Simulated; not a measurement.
Input file:

```
crystal:
  lattice:
    - [0.0, 2.70365, 2.70365]
    - [2.70365, 0.0, 2.70365]
    - [2.70365, 2.70365, 0.0]
  atoms:
    - { symbol: Ce, position: [0.0, 0.0, 0.0], spin: 1.0 }
    - { symbol: O, position: [0.75, 0.75, 0.75] }
    - { symbol: O, position: [0.25, 0.25, 0.25] }
hamiltonian:
  xc: { exchange: pbesol, correlation: pbesol, exx: { coeff: 0.25 } }
  pseudopotentials: { kind: paw }
magnetization:
  spin_polarized: true
kpoints:
  mp_grid: { grid: [5, 5, 5] }
  band_path:
    path:
      - [[0.0, 0.0, 0.0], [0.5, 0.0, 0.5], [0.5, 0.25, 0.75], [0.375, 0.375, 0.75], [0.0, 0.0, 0.0], [0.5, 0.5, 0.5], [0.625, 0.25, 0.625], [0.5, 0.25, 0.75], [0.5, 0.5, 0.5], [0.375, 0.375, 0.75]]
      - [[0.625, 0.25, 0.625], [0.5, 0.0, 0.5]]
    npoints: 4
scf:
  occupations: { method: fermi_dirac, width: 0.05 }
  n_extra_bands: 7
output:
  forces: true
  stress: true
  eigenvalues: true
  fatbands: false
  write_density: true
  write_potential: true
  elf: true
  volumetric_format: npy
```

Run with:

```sh
dft run input.yaml --threads 2 --pin off --max-ram 5632MiB --backend cpu --events-out ev --progress --plain --runs-dir out
```

Below, planes, directions and counts refer to the conventional cell (a = 5.41 Å, b = 5.41 Å, c = 5.41 Å, α = 90.00°, β = 90.00°, γ = 90.00°).

Space group Fm-3m; computed pressure about −6 GPa in this cell; the SCF solution may not be the lowest one; no Hubbard U on the f states and no spin–orbit coupling; the program warned that a starting moment wasn't kept; spin-polarised, but the moments vanished.

The calculation used an electronic-structure code Kohn-Sham DFT of a periodic cell, PBEsol0, built-in PAW.

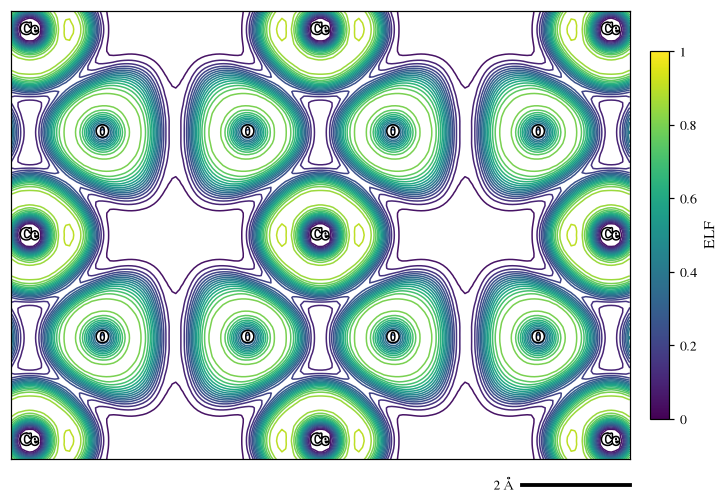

CeO$_{2}$. ELF on the (011) plane of the conventional cell.

In a PAW calculation such maps are meaningful between the atoms, not at the nuclei.

What does the map show?

- The section cuts through Ce and O sites.
- Ce–O (2.34 Å): the ELF peaks at about 0.80 in the valence shell of O, 0.6 Å from its nucleus, and drops to about 0.20 between the two atoms; no shared electron pair shows on this line.
- The features right at Ce lie inside the PAW spheres, where the map follows smoothed inner orbitals and isn't to be read closely.

Cost: the PBEsol0 band structure behind this (3 atoms in its input) took 5.1 min (wall time) on 2 threads of Arm Neoverse V1, with a peak memory of 0.83 GiB. The host was shared with other jobs. The program was a development build.
